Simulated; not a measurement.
# How ZnO expands on heating

Zincite (ZnO, space group P6₃mc, No. 186), with a = 3.187 Å and c = 5.152 Å. Computed with LDA phonons from the program in the quasi-harmonic approximation.

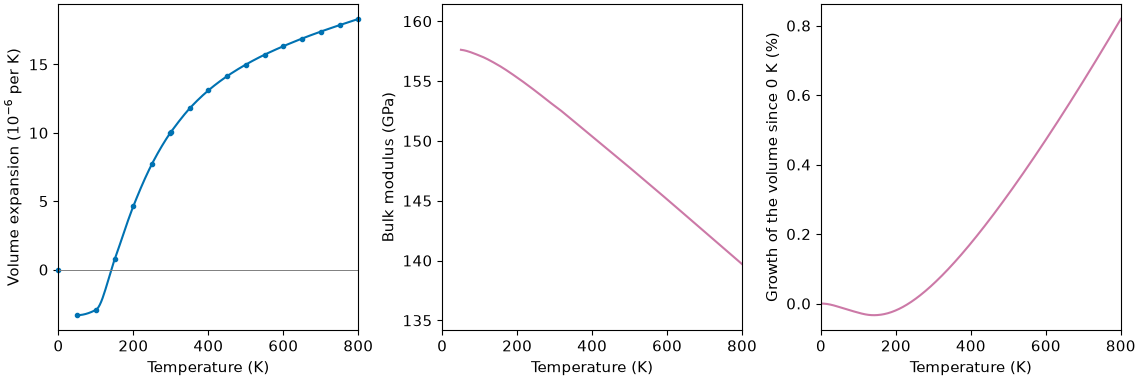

At 300 K the volume grows by 10.1 × 10⁻⁶ per kelvin. Below about 140 K the coefficient is negative: there the crystal contracts as it warms. The bulk modulus falls from 158 GPa near 0 K to 140 GPa at 800 K. From 0 to 800 K the volume grows by 0.82 % in all. These are quasi-harmonic values: phonons at several cell sizes and shapes, no other anharmonic effects.

The run (DFPT phonons and thermal expansion, LDA, ZnO, 4 atoms, k-mesh 9×9×6, cutoff 487.2 eV, q-mesh 3×3×2) took 1.9 min on 1 × NVIDIA GB200 (shared by up to 2 runs) with 18 threads of Arm Neoverse V2, shared host.
